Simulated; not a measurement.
CH$_{6}$BPSiZn: single-point calculation

- system: CH$_{6}$BPSiZn, multiplicity 3
- method: UKS B2GP-PLYP/def2-mTZVP

The geometry comes from this level: PBE0-D4/def2-TZVP. Figures and captions count atoms from 1; the log counts them from 0 in places.

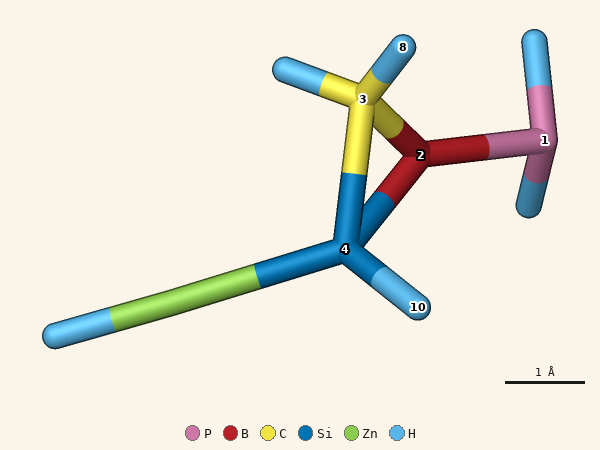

Fig. 1: The structure (stick view, seen at a tilt; atoms are numbered from 1 in the order of the input). Sticks mark near contacts.

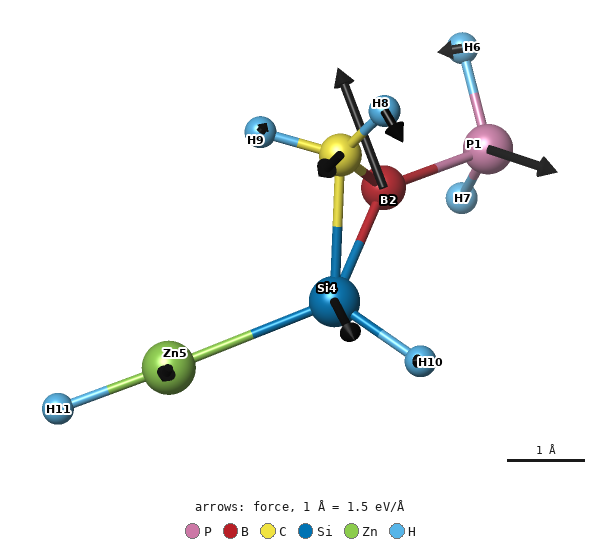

Fig. 2: Forces on the atoms as black arrows (ball-and-stick view, seen at a tilt; atoms are numbered from 1 in the order of the input); the smallest are left out. The largest act on B2 (2.58 eV/Å); Si4 (1.73 eV/Å); P1 (1.50 eV/Å); C3 (0.96 eV/Å). The geometry is not a stationary point of this energy.

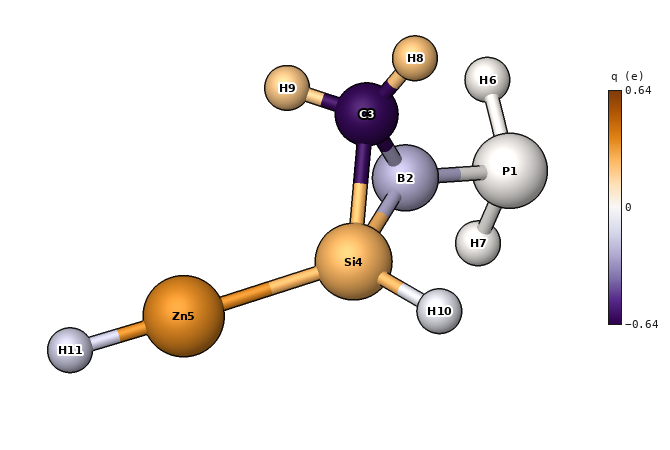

Fig. 3: Mulliken charges, as the colour of each atom (ball-and-stick view, seen at a tilt; atoms are numbered from 1 in the order of the input; Mulliken charges depend strongly on the basis). By element: P +0.01, B −0.24, C −0.61, Si +0.26, Zn +0.36 and H −0.16 to +0.22 e.

These pictures come from the run below.

## The input
```yaml
crystal:
  periodic: [false, false, false]
  atoms:
    - {symbol: P, position_ang: [-1.201592, 1.876959, 1.428272]}
    - {symbol: B, position_ang: [-0.398242, 0.467811, 0.540508]}
    - {symbol: C, position_ang: [0.458855, -0.748287, 0.892613]}
    - {symbol: Si, position_ang: [0.959497, 0.053670, -0.807601]}
    - {symbol: Zn, position_ang: [0.727413, -1.394253, -2.636618]}
    - {symbol: H, position_ang: [-2.134017, 1.244378, 2.285312]}
    - {symbol: H, position_ang: [-2.103865, 2.370896, 0.462144]}
    - {symbol: H, position_ang: [1.022812, -0.812866, 1.820628]}
    - {symbol: H, position_ang: [0.054711, -1.721096, 0.608268]}
    - {symbol: H, position_ang: [2.085863, 1.029142, -0.763265]}
    - {symbol: H, position_ang: [0.528565, -2.366365, -3.830252]}
basis:
  gaussian: {orbitals: def2-mTZVP, fitting: {mean_field: def2-universal-jkfit}, nuclear_model: gaussian}
magnetization: {spin_polarized: true, initial_magnetization: 2}
hamiltonian: {xc: {name: B2GP-PLYP}}
output: {forces: true}
```

Launched with:
```bash
dft run in.yaml --threads 4 --pin off --events-out ev --progress --plain --max-ram 10444MiB
```

## Log
```
Functional definition: B2GP-PLYP
  name "B2GP-PLYP"
  cite "Karton, Tarnopolsky, Lamère, Schatz & Martin, J. Phys. Chem. A 112, 12868 (2008) doi:10.1021/jp801805p"
  cite "Becke, Phys. Rev. A 38, 3098 (1988) doi:10.1103/PhysRevA.38.3098"
  cite "Lee, Yang & Parr, Phys. Rev. B 37, 785 (1988) doi:10.1103/PhysRevB.37.785"
  parameter a = 0.65
  parameter c = 0.36
  exchange = (1 - a)*b88_x + a*exact_x
  correlation = (1 - c)*lyp_c + c*(mp2_os + mp2_ss)
778 factors; integrals over basis functions are off by at most 6.4e-1 eV
mean field evaluation 1: about -67350.7700 eV, gradient 3.7e1 eV
mean field evaluation 2: about -67350.7698 eV, gradient 3.7e1 eV
mean field evaluation 4: about -67358.8081 eV, gradient 5.4e0 eV
mean field evaluation 8: about -67359.2953 eV, gradient 4.7e-1 eV
mean field evaluation 16: about -67359.3168 eV, gradient 7.1e-3 eV
mean field evaluation 32: about -67359.3103 eV, gradient 7.8e-1 eV
mean field -67359.31683747 eV, -2475.4092359924 hartree, gradient 8.1e-6 eV, S^2 2.017848; 2 other end points of the search recorded, 0 dependent functions left out
17 core orbitals not correlated, not the lowest: weight in the atoms' cores, before any rotation towards them, 1.000 or more for the frozen orbitals, at most 0.000 for the correlated occupied ones
reference -67359.31699541 eV, -2475.4092417965 hartree; 22, 20 occupied and 94, 96 virtual orbitals, 778 factors
second order -28.03664078 eV of doubles, -0.00000000 eV of singles
the calculation of the forces begins
Total energy: -67369.41018609 eV, -2475.7801597126 hartree
Atom 0 at    -1.201592     1.876959     1.428272 Å, force     0.253264     1.453493     0.248675 eV/Å
Atom 1 at    -0.398242     0.467811     0.540508 Å, force    -1.569137    -1.466390     1.424280 eV/Å
Atom 2 at     0.458855    -0.748287     0.892613 Å, force    -0.610437     0.140500    -0.729779 eV/Å
Atom 3 at     0.959497     0.053670    -0.807601 Å, force     1.722693    -0.027736    -0.122592 eV/Å
Atom 4 at     0.727413    -1.394253    -2.636618 Å, force    -0.241282     0.161336    -0.365452 eV/Å
Atom 5 at    -2.134017     1.244378     2.285312 Å, force    -0.110440    -0.372849    -0.323302 eV/Å
Atom 6 at    -2.103865     2.370896     0.462144 Å, force    -0.154294     0.021810    -0.002035 eV/Å
Atom 7 at     1.022812    -0.812866     1.820628 Å, force     0.573961     0.431465    -0.281278 eV/Å
Atom 8 at     0.054711    -1.721096     0.608268 Å, force     0.002132     0.007156     0.227190 eV/Å
Atom 9 at     2.085863     1.029142    -0.763265 Å, force     0.100761    -0.205609    -0.039075 eV/Å
Atom 10 at     0.528565    -2.366365    -3.830252 Å, force     0.032780    -0.143176    -0.036632 eV/Å
Dipole moment:     0.254327    -0.365742    -0.404613 e Å
```

## Key numbers

| quantity | value |
| --- | --- |
| outcome | converged |
| total energy | −67369.4102 eV |
| mean-field energy | −67359.3170 eV |
| ⟨S²⟩ | 2.018 |
| SCF solution under orbital rotations | stable |
| largest force (length of the vector) | 2.577 eV/Å |
| dipole moment | 2.89 D |
| hardware | 4 threads of Arm Neoverse V1, 23 GiB of memory available, shared host |
| wall time | 14 s (CPU time 53 s) |
| peak memory | 0.45 GiB |
